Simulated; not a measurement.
**TaRu: a two-dimensional strain map**

Aim: for TaRu, map the energy over biaxial and axial strain.

Method: DFT PBEsol, scalar-relativistic, plane waves, PAW.

## (1) The system as given

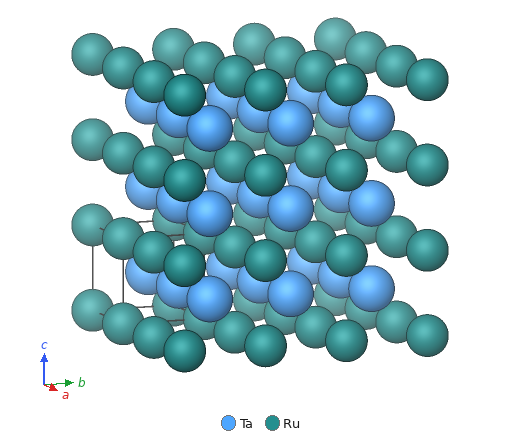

Start, viewed slightly off an axis; tantalum blue, ruthenium teal. 3×3×3 cells are drawn. Atoms on the faces are drawn again on the opposite ones.

Structure file:

```cif
data_structure
_symmetry_space_group_name_H-M 'P 1'
_symmetry_Int_Tables_number 1
_cell_length_a 3.1870
_cell_length_b 3.1870
_cell_length_c 3.1870
_cell_angle_alpha 90.000
_cell_angle_beta 90.000
_cell_angle_gamma 90.000
_cell_volume 32.37
loop_
_atom_site_label
_atom_site_type_symbol
_atom_site_fract_x
_atom_site_fract_y
_atom_site_fract_z
_atom_site_occupancy
Ta1 Ta 0.50000 0.50000 0.50000 1
Ru1 Ru 0.00000 0.00000 0.00000 1
```

The cell is taken as given, not relaxed at this level.

## (2) The reference cell

Reference values: F = -15623.4839 eV; pressure -10.98 GPa; largest force 0.000 eV/Å; gap on the mesh none (metal). It was computed beforehand with the settings of the runs below.

## (3) Next: a two-dimensional strain map

The cell is strained by p along both x and y and by q along z, with fractional coordinates fixed.

## (4) Point p = -0.030, q = -0.030

Input file input.yaml:

```yaml
crystal:
  lattice:
    - [3.09139, 0.0, 0.0]
    - [0.0, 3.09139, 0.0]
    - [0.0, 0.0, 3.09139]
  atoms:
    - { symbol: Ta, position: [0.5, 0.5, 0.5] }
    - { symbol: Ru, position: [0.0, 0.0, 0.0] }
basis:
  ecutwfc: 420
kpoints:
  mp_grid: { grid: [16, 16, 16] }
hamiltonian:
  xc: pbesol
scf:
  occupations: { method: gaussian, width: 0.15 }
output:
  forces: true
  stress: true
  eigenvalues: true
```

Command:

```console
$ dft run input.yaml --threads 1 --pin off --max-ram 2560MiB --backend cpu --events-out ev --progress --plain --runs-dir out
```

Output, cut to the lines that bear on the results:

```text
Warning: RAYON_NUM_THREADS=1 ignored (pool sized by the plan → 1); use --threads N
[...]
Pseudopotentials: kind: paw
Pseudopotential: Ta, paw, valence charge 13, recommended cutoff 420 eV (normal), Ta.paw
Pseudopotential: Ru, paw, valence charge 16, recommended cutoff 420 eV (normal), Ru.paw
Functional definition: PBEsol
[...]
Crystal: 2 atoms, lattice volume = 29.543 Å³
Basis set: ecut = 420 eV, 587 PW (Γ), exchange–correlation on 48×48×48 points (8 copies of the dense FFT grid, shifted against one another)
Bands: 19, of which v1, the nominal top of the filled ones, is band 15 counted from 1 (14 counted from 0)
Symmetry: 48 space group operations
Space group: Pm-3m (ITA 221), of the structure as read, at distance tolerance 3.1e-5 Å
[...]
SCF converged after 6 iterations
Free energy (F): -15623.474786 eV
[...]
E sigma→0 (E₀):  -15623.458823 eV
Entropy (-TS):   -0.031925 eV (-15.962 meV/atom)
Fermi energy:    23.289779 eV
[...]
--- Forces (eV/Å), atoms counted from 1 ---
  atom   1  Ta     0.00000000    -0.00000000     0.00000000
  atom   2  Ru    -0.00000000    -0.00000000    -0.00000000
[...]
--- Stress (GPa, compression-positive) ---
       14.025850       0.000000       0.000000
       -0.000000      14.025850      -0.000000
        0.000000      -0.000000      14.025850
  P = ⅓ Tr σ = 14.0259 GPa (140.259 kbar)
--- Band table (eV; the first three rows and the last of 165) ---
  k-point 0: bands = ["-49.9814", "-45.1339", "-19.9981", "-19.9981", "-19.9981", "-11.5007", "-11.5007", "-11.5007", "13.9734", "16.6706", "16.6706", "20.6379", "20.6379", "20.6379", "24.3493", "24.3493", "27.7992", "27.7992", "27.7992"]
[...]
```

Run time: 5.8 s. Hardware: 1 thread of Intel Xeon Platinum 8259CL at 2.50GHz (Skylake/Cascade Lake), shared host; peak memory 0.43 GiB.

## (5) At p = -0.030, q = 0.000

Changes to input.yaml since step 4:

```diff
@@ -4,3 +4,3 @@
     - [0.0, 3.09139, 0.0]
-    - [0.0, 0.0, 3.09139]
+    - [0.0, 0.0, 3.187]
   atoms:
```

Command:

```console
$ dft run input.yaml --threads 1 --pin off --max-ram 2560MiB --backend cpu --events-out ev --progress --plain --runs-dir out
```

Output, cut to the lines that bear on the results:

```text
Warning: RAYON_NUM_THREADS=1 ignored (pool sized by the plan → 1); use --threads N
[...]
[... 4 set-up lines as earlier in the session ...]
[...]
Crystal: 2 atoms, lattice volume = 30.457 Å³
[...]
--- Stress (GPa, compression-positive) ---
        2.595705      -0.000000       0.000000
       -0.000000       2.595705      -0.000000
        0.000000      -0.000000       8.495365
  P = ⅓ Tr σ = 4.5623 GPa (45.623 kbar)
--- Band table (eV; the first three rows and the last of 405) ---
  k-point 0: bands = ["-50.7242", "-46.0067", "-20.7334", "-20.7334", "-20.7330", "-12.3939", "-12.3502", "-12.3502", "13.3334", "16.1124", "16.1680", "19.8544", "19.8544", "20.1301", "23.2731", "23.7343", "26.7883", "26.8336", "26.8336"]
[...]
```

Wall time 14 s (1 thread of Intel Xeon Platinum 8259CL at 2.50GHz (Skylake/Cascade Lake), shared host); peak memory 0.54 GiB.

## (6) p = -0.030, q = 0.030

Changes to input.yaml since step 5:

```diff
@@ -4,3 +4,3 @@
     - [0.0, 3.09139, 0.0]
-    - [0.0, 0.0, 3.187]
+    - [0.0, 0.0, 3.28261]
   atoms:
```

Command:

```console
$ dft run input.yaml --threads 1 --pin off --max-ram 2560MiB --backend cpu --events-out ev --progress --plain --runs-dir out
```

Output, cut to the lines that bear on the results:

```text
[...]
SCF converged after 6 iterations
Free energy (F): -15623.567307 eV
[...]
E sigma→0 (E₀):  -15623.554742 eV
Entropy (-TS):   -0.025131 eV (-12.566 meV/atom)
Fermi energy:    21.627509 eV
[...]
--- Forces (eV/Å), atoms counted from 1 ---
  atom   1  Ta     0.00000000     0.00000000     0.00000000
  atom   2  Ru    -0.00000000     0.00000000     0.00000000
[...]
--- Stress (GPa, compression-positive) ---
       -5.745929       0.000000       0.000000
        0.000000      -5.745929       0.000000
        0.000000       0.000000       0.838373
  P = ⅓ Tr σ = -3.5512 GPa (-35.512 kbar)
--- Band table (eV; the first three rows and the last of 405) ---
  k-point 0: bands = ["-51.4316", "-46.8391", "-21.4319", "-21.4319", "-21.4304", "-13.2400", "-13.1589", "-13.1589", "12.7348", "15.5813", "15.6919", "19.1335", "19.1335", "19.6416", "22.2589", "23.0986", "25.8450", "25.9223", "25.9223"]
[...]
```

It took 16 s on 1 thread of Intel Xeon Platinum 8259CL at 2.50GHz (Skylake/Cascade Lake), shared host; peak memory 0.54 GiB.

## (7) p = 0.000, q = -0.030

Changes to input.yaml since step 6:

```diff
@@ -2,5 +2,5 @@
   lattice:
-    - [3.09139, 0.0, 0.0]
-    - [0.0, 3.09139, 0.0]
-    - [0.0, 0.0, 3.28261]
+    - [3.187, 0.0, 0.0]
+    - [0.0, 3.187, 0.0]
+    - [0.0, 0.0, 3.09139]
   atoms:
```

Command:

```console
$ dft run input.yaml --threads 1 --pin off --max-ram 2560MiB --backend cpu --events-out ev --progress --plain --runs-dir out
```

Output, cut to the lines that bear on the results:

```text
[...]
SCF converged after 6 iterations
Free energy (F): -15623.537933 eV
[...]
E sigma→0 (E₀):  -15623.522091 eV
Entropy (-TS):   -0.031684 eV (-15.842 meV/atom)
Fermi energy:    21.670845 eV
[...]
--- Forces (eV/Å), atoms counted from 1 ---
  atom   1  Ta     0.00000000     0.00000000     0.00000000
  atom   2  Ru     0.00000000    -0.00000000     0.00000000
[...]
--- Stress (GPa, compression-positive) ---
       -2.708708       0.000000       0.000000
        0.000000      -2.708708       0.000000
        0.000000       0.000000      -5.696136
  P = ⅓ Tr σ = -3.7045 GPa (-37.045 kbar)
--- Band table (eV; the first three rows and the last of 405) ---
  k-point 0: bands = ["-51.4422", "-46.8565", "-21.4507", "-21.4507", "-21.4345", "-13.2228", "-13.2228", "-13.1761", "12.7173", "15.5927", "15.6514", "19.0759", "19.3631", "19.3631", "22.4667", "22.9204", "25.8490", "25.8490", "25.8882"]
[...]
```

It took 12 s on 1 thread of Intel Xeon Platinum 8259CL at 2.50GHz (Skylake/Cascade Lake), shared host; peak memory 0.51 GiB.

## (8) p = 0.000, q = 0.030

Changes to input.yaml since step 7:

```diff
@@ -4,3 +4,3 @@
     - [0.0, 3.187, 0.0]
-    - [0.0, 0.0, 3.09139]
+    - [0.0, 0.0, 3.28261]
   atoms:
```

Command:

```console
$ dft run input.yaml --threads 1 --pin off --max-ram 2560MiB --backend cpu --events-out ev --progress --plain --runs-dir out
```

Output, cut to the lines that bear on the results:

```text
[...]
SCF converged after 6 iterations
Free energy (F): -15623.409359 eV
[...]
E sigma→0 (E₀):  -15623.392233 eV
Entropy (-TS):   -0.034252 eV (-17.126 meV/atom)
Fermi energy:    20.193134 eV
[...]
--- Forces (eV/Å), atoms counted from 1 ---
  atom   1  Ta     0.00000000    -0.00000000     0.00000000
  atom   2  Ru    -0.00000000    -0.00000000     0.00000000
[...]
--- Stress (GPa, compression-positive) ---
      -18.872549       0.000000       0.000000
        0.000000     -18.872549       0.000000
        0.000000       0.000000     -13.812679
  P = ⅓ Tr σ = -17.1859 GPa (-171.859 kbar)
--- Band table (eV; the first three rows and the last of 405) ---
  k-point 0: bands = ["-52.8168", "-48.4717", "-22.8119", "-22.8119", "-22.8023", "-14.8274", "-14.7966", "-14.7966", "11.5693", "14.6095", "14.6523", "17.8949", "17.8949", "18.1285", "20.9562", "21.3501", "24.0265", "24.0636", "24.0636"]
[...]
```

Run time: 18 s. Hardware: 1 thread of Intel Xeon Platinum 8259CL at 2.50GHz (Skylake/Cascade Lake), shared host; peak memory 0.55 GiB.

## (9) p = 0.030, q = -0.030

Changes to input.yaml since step 8:

```diff
@@ -2,5 +2,5 @@
   lattice:
-    - [3.187, 0.0, 0.0]
-    - [0.0, 3.187, 0.0]
-    - [0.0, 0.0, 3.28261]
+    - [3.28261, 0.0, 0.0]
+    - [0.0, 3.28261, 0.0]
+    - [0.0, 0.0, 3.09139]
   atoms:
```

Command:

```console
$ dft run input.yaml --threads 1 --pin off --max-ram 2560MiB --backend cpu --events-out ev --progress --plain --runs-dir out
```

Output, cut to the lines that bear on the results:

```text
Warning: RAYON_NUM_THREADS=1 ignored (pool sized by the plan → 1); use --threads N
[...]
[... 4 set-up lines as earlier in the session ...]
[...]
Crystal: 2 atoms, lattice volume = 33.311 Å³
[...]
--- Stress (GPa, compression-positive) ---
      -16.917945       0.000000       0.000000
        0.000000     -16.917945       0.000000
        0.000000       0.000000     -16.811923
  P = ⅓ Tr σ = -16.8826 GPa (-168.826 kbar)
--- Band table (eV; the first three rows and the last of 405) ---
  k-point 0: bands = ["-52.7870", "-48.4561", "-22.7938", "-22.7938", "-22.7439", "-14.8181", "-14.8181", "-14.7277", "11.5854", "14.5909", "14.7061", "17.6510", "18.1971", "18.1971", "20.7370", "21.5549", "24.0681", "24.0681", "24.1252"]
[...]
```

It took 25 s on 1 thread of Intel Xeon Platinum 8259CL at 2.50GHz (Skylake/Cascade Lake), shared host; peak memory 0.55 GiB.

## (10) At p = 0.030, q = 0.000

Changes to input.yaml since step 9:

```diff
@@ -4,3 +4,3 @@
     - [0.0, 3.28261, 0.0]
-    - [0.0, 0.0, 3.09139]
+    - [0.0, 0.0, 3.187]
   atoms:
@@ -20 +20,5 @@
   eigenvalues: true
+  write_density: true
+  write_potential: true
+  elf: true
+  volumetric_format: npy
```

Command:

```console
$ dft run input.yaml --threads 1 --pin off --max-ram 2560MiB --backend cpu --events-out ev --progress --plain --runs-dir out
```

Output, cut to the lines that bear on the results:

```text
[...]
SCF converged after 6 iterations
Free energy (F): -15623.282417 eV
[...]
E sigma→0 (E₀):  -15623.264247 eV
Entropy (-TS):   -0.036339 eV (-18.169 meV/atom)
Fermi energy:    19.487290 eV
[...]
--- Forces (eV/Å), atoms counted from 1 ---
  atom   1  Ta     0.00000000     0.00000000     0.00000000
  atom   2  Ru    -0.00000000     0.00000000     0.00000000
[...]
--- Stress (GPa, compression-positive) ---
      -21.513155       0.000000       0.000000
        0.000000     -21.513155       0.000000
        0.000000       0.000000     -24.445055
  P = ⅓ Tr σ = -22.4905 GPa (-224.905 kbar)
--- Band table (eV; the first three rows and the last of 405) ---
  k-point 0: bands = ["-53.4612", "-49.2421", "-23.4499", "-23.4499", "-23.4455", "-15.5805", "-15.5805", "-15.5466", "11.0342", "14.1379", "14.1821", "17.1997", "17.4434", "17.4434", "20.2300", "20.6179", "23.1844", "23.1844", "23.2164"]
[...]
```

Wall time 25 s (1 thread of Intel Xeon Platinum 8259CL at 2.50GHz (Skylake/Cascade Lake), shared host); peak memory 0.54 GiB.

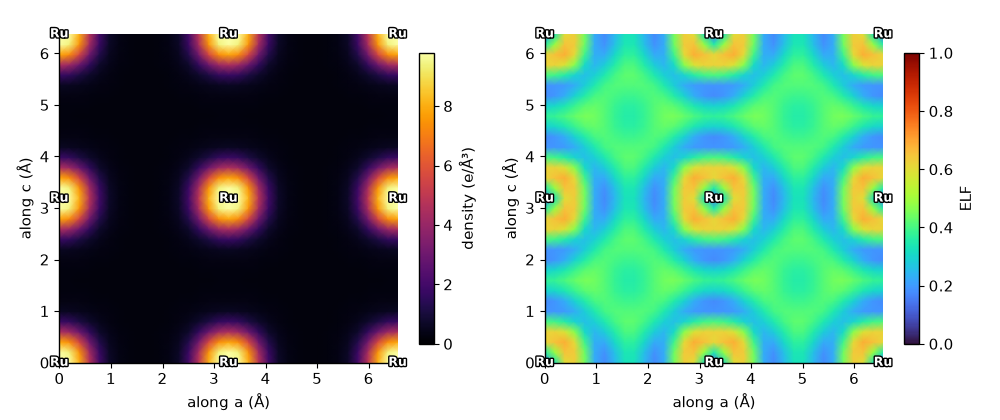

Density (left) and ELF (right) in a lattice plane of the grid's cell (edges 3.28 and 3.19 Å, at 0.000 of the third edge), which holds Ru. Only atoms in the plane are labelled. Both are smooth fields of the valence electrons: close to the nuclei they are not physical.

## (11) p = 0.030, q = 0.030

Changes to input.yaml since step 10:

```diff
@@ -4,3 +4,3 @@
     - [0.0, 3.28261, 0.0]
-    - [0.0, 0.0, 3.187]
+    - [0.0, 0.0, 3.28261]
   atoms:
@@ -20,5 +20 @@
   eigenvalues: true
-  write_density: true
-  write_potential: true
-  elf: true
-  volumetric_format: npy
```

Command:

```console
$ dft run input.yaml --threads 1 --pin off --max-ram 2560MiB --backend cpu --events-out ev --progress --plain --runs-dir out
```

Output, cut to the lines that bear on the results:

```text
[...]
SCF converged after 6 iterations
Free energy (F): -15623.114437 eV
[...]
E sigma→0 (E₀):  -15623.093272 eV
Entropy (-TS):   -0.042330 eV (-21.165 meV/atom)
Fermi energy:    18.824714 eV
[...]
--- Forces (eV/Å), atoms counted from 1 ---
  atom   1  Ta     0.00000000    -0.00000000     0.00000000
  atom   2  Ru    -0.00000000     0.00000000    -0.00000000
[...]
--- Stress (GPa, compression-positive) ---
      -27.053851       0.000000       0.000000
        0.000000     -27.053851       0.000000
        0.000000       0.000000     -27.053851
  P = ⅓ Tr σ = -27.0539 GPa (-270.539 kbar)
--- Band table (eV; the first three rows and the last of 165) ---
  k-point 0: bands = ["-54.0910", "-49.9911", "-24.0747", "-24.0747", "-24.0747", "-16.3112", "-16.3112", "-16.3112", "10.5182", "13.6989", "13.6989", "16.7599", "16.7599", "16.7599", "19.7226", "19.7226", "22.3593", "22.3593", "22.3593"]
[...]
```

It took 8.7 s on 1 thread of Intel Xeon Platinum 8259CL at 2.50GHz (Skylake/Cascade Lake), shared host; peak memory 0.44 GiB.

## (12) At p = -0.030, q = -0.015

Changes to input.yaml since step 11:

```diff
@@ -2,5 +2,5 @@
   lattice:
-    - [3.28261, 0.0, 0.0]
-    - [0.0, 3.28261, 0.0]
-    - [0.0, 0.0, 3.28261]
+    - [3.09139, 0.0, 0.0]
+    - [0.0, 3.09139, 0.0]
+    - [0.0, 0.0, 3.139195]
   atoms:
```

Command:

```console
$ dft run input.yaml --threads 1 --pin off --max-ram 2560MiB --backend cpu --events-out ev --progress --plain --runs-dir out
```

Output, cut to the lines that bear on the results:

```text
[...]
SCF converged after 6 iterations
Free energy (F): -15623.511159 eV
[...]
E sigma→0 (E₀):  -15623.495561 eV
Entropy (-TS):   -0.031195 eV (-15.598 meV/atom)
Fermi energy:    22.875338 eV
[...]
--- Forces (eV/Å), atoms counted from 1 ---
  atom   1  Ta     0.00000000    -0.00000000     0.00000000
  atom   2  Ru    -0.00000000     0.00000000     0.00000000
[...]
--- Stress (GPa, compression-positive) ---
        7.930868       0.000000       0.000000
        0.000000       7.930868       0.000000
        0.000000       0.000000      11.469901
  P = ⅓ Tr σ = 9.1105 GPa (91.105 kbar)
--- Band table (eV; the first three rows and the last of 405) ---
  k-point 0: bands = ["-50.3570", "-45.5750", "-20.3712", "-20.3697", "-20.3697", "-11.9532", "-11.9303", "-11.9303", "13.6479", "16.3878", "16.4163", "20.2378", "20.2378", "20.3820", "23.8037", "24.0445", "27.2853", "27.3093", "27.3093"]
[...]
```

It took 17 s on 1 thread of Intel Xeon Platinum 8259CL at 2.50GHz (Skylake/Cascade Lake), shared host; peak memory 0.54 GiB.

## (13) p = -0.030, q = 0.015

Changes to input.yaml since step 12:

```diff
@@ -4,3 +4,3 @@
     - [0.0, 3.09139, 0.0]
-    - [0.0, 0.0, 3.139195]
+    - [0.0, 0.0, 3.234805]
   atoms:
```

Command:

```console
$ dft run input.yaml --threads 1 --pin off --max-ram 2560MiB --backend cpu --events-out ev --progress --plain --runs-dir out
```

Output, cut to the lines that bear on the results:

```text
[...]
SCF converged after 6 iterations
Free energy (F): -15623.559021 eV
[...]
E sigma→0 (E₀):  -15623.545555 eV
Entropy (-TS):   -0.026933 eV (-13.467 meV/atom)
Fermi energy:    22.041705 eV
[...]
--- Forces (eV/Å), atoms counted from 1 ---
  atom   1  Ta     0.00000000    -0.00000000    -0.00000000
  atom   2  Ru    -0.00000000     0.00000000     0.00000000
[...]
--- Stress (GPa, compression-positive) ---
       -1.926533      -0.000000       0.000000
       -0.000000      -1.926533      -0.000000
        0.000000      -0.000000       4.912101
  P = ⅓ Tr σ = 0.3530 GPa (3.530 kbar)
--- Band table (eV; the first three rows and the last of 405) ---
  k-point 0: bands = ["-51.0828", "-46.4282", "-21.0881", "-21.0881", "-21.0854", "-12.8230", "-12.7598", "-12.7598", "13.0292", "15.8438", "15.9263", "19.4865", "19.4865", "19.8829", "22.7579", "23.4189", "26.3083", "26.3713", "26.3713"]
[...]
```

Run time: 14 s. Hardware: 1 thread of Intel Xeon Platinum 8259CL at 2.50GHz (Skylake/Cascade Lake), shared host; peak memory 0.54 GiB.

## (14) p = -0.015, q = -0.030

Changes to input.yaml since step 13:

```diff
@@ -2,5 +2,5 @@
   lattice:
-    - [3.09139, 0.0, 0.0]
-    - [0.0, 3.09139, 0.0]
-    - [0.0, 0.0, 3.234805]
+    - [3.139195, 0.0, 0.0]
+    - [0.0, 3.139195, 0.0]
+    - [0.0, 0.0, 3.09139]
   atoms:
```

Command:

```console
$ dft run input.yaml --threads 1 --pin off --max-ram 2560MiB --backend cpu --events-out ev --progress --plain --runs-dir out
```

Output, cut to the lines that bear on the results:

```text
[...]
SCF converged after 6 iterations
Free energy (F): -15623.530317 eV
[...]
E sigma→0 (E₀):  -15623.514251 eV
Entropy (-TS):   -0.032131 eV (-16.066 meV/atom)
Fermi energy:    22.471134 eV
[...]
--- Forces (eV/Å), atoms counted from 1 ---
  atom   1  Ta     0.00000000    -0.00000000    -0.00000000
  atom   2  Ru    -0.00000000     0.00000000     0.00000000
[...]
--- Stress (GPa, compression-positive) ---
        5.421841      -0.000000       0.000000
       -0.000000       5.421841      -0.000000
        0.000000      -0.000000       2.700973
  P = ⅓ Tr σ = 4.5149 GPa (45.149 kbar)
--- Band table (eV; the first three rows and the last of 405) ---
  k-point 0: bands = ["-50.7269", "-46.0103", "-20.7386", "-20.7386", "-20.7333", "-12.3775", "-12.3775", "-12.3538", "13.3286", "16.1219", "16.1510", "19.8389", "19.9859", "19.9859", "23.3882", "23.6271", "26.8021", "26.8021", "26.8245"]
[...]
```

It took 12 s on 1 thread of Intel Xeon Platinum 8259CL at 2.50GHz (Skylake/Cascade Lake), shared host; peak memory 0.54 GiB.

## (15) At p = -0.015, q = 0.000

Changes to input.yaml since step 14:

```diff
@@ -4,3 +4,3 @@
     - [0.0, 3.139195, 0.0]
-    - [0.0, 0.0, 3.09139]
+    - [0.0, 0.0, 3.187]
   atoms:
```

Command:

```console
$ dft run input.yaml --threads 1 --pin off --max-ram 2560MiB --backend cpu --events-out ev --progress --plain --runs-dir out
```

Output, cut to the lines that bear on the results:

```text
[...]
SCF converged after 6 iterations
Free energy (F): -15623.532125 eV
[...]
E sigma→0 (E₀):  -15623.515123 eV
Entropy (-TS):   -0.034003 eV (-17.001 meV/atom)
Fermi energy:    21.688286 eV
[...]
--- Forces (eV/Å), atoms counted from 1 ---
  atom   1  Ta    -0.00000000    -0.00000000     0.00000000
  atom   2  Ru    -0.00000000     0.00000000     0.00000000
[...]
--- Stress (GPa, compression-positive) ---
       -4.876812       0.000000       0.000000
        0.000000      -4.876812       0.000000
        0.000000       0.000000      -1.620033
  P = ⅓ Tr σ = -3.7912 GPa (-37.912 kbar)
--- Band table (eV; the first three rows and the last of 405) ---
  k-point 0: bands = ["-51.4496", "-46.8588", "-21.4538", "-21.4538", "-21.4523", "-13.2234", "-13.2043", "-13.2043", "12.7127", "15.6050", "15.6299", "19.2119", "19.2119", "19.3445", "22.5850", "22.8075", "25.8387", "25.8604", "25.8604"]
[...]
```

Wall time 14 s (1 thread of Intel Xeon Platinum 8259CL at 2.50GHz (Skylake/Cascade Lake), shared host); peak memory 0.53 GiB.

## (16) p = -0.015, q = 0.030

Changes to input.yaml since step 15:

```diff
@@ -4,3 +4,3 @@
     - [0.0, 3.139195, 0.0]
-    - [0.0, 0.0, 3.187]
+    - [0.0, 0.0, 3.28261]
   atoms:
```

Command:

```console
$ dft run input.yaml --threads 1 --pin off --max-ram 2560MiB --backend cpu --events-out ev --progress --plain --runs-dir out
```

Output, cut to the lines that bear on the results:

```text
[...]
SCF converged after 6 iterations
Free energy (F): -15623.509083 eV
[...]
E sigma→0 (E₀):  -15623.494538 eV
Entropy (-TS):   -0.029090 eV (-14.545 meV/atom)
Fermi energy:    20.901510 eV
[...]
--- Forces (eV/Å), atoms counted from 1 ---
  atom   1  Ta     0.00000000    -0.00000000    -0.00000000
  atom   2  Ru    -0.00000000     0.00000000     0.00000000
[...]
--- Stress (GPa, compression-positive) ---
      -13.059507      -0.000000       0.000000
       -0.000000     -13.059507      -0.000000
        0.000000      -0.000000      -6.618590
  P = ⅓ Tr σ = -10.9125 GPa (-109.125 kbar)
--- Band table (eV; the first three rows and the last of 405) ---
  k-point 0: bands = ["-52.1402", "-47.6702", "-22.1395", "-22.1395", "-22.1290", "-14.0476", "-13.9939", "-13.9939", "12.1367", "15.0872", "15.1599", "18.5000", "18.5000", "18.8645", "21.5978", "22.2087", "24.9154", "24.9723", "24.9723"]
[...]
```

It took 17 s on 1 thread of Intel Xeon Platinum 8259CL at 2.50GHz (Skylake/Cascade Lake), shared host; peak memory 0.54 GiB.

(Continued in part 2 of 2.)
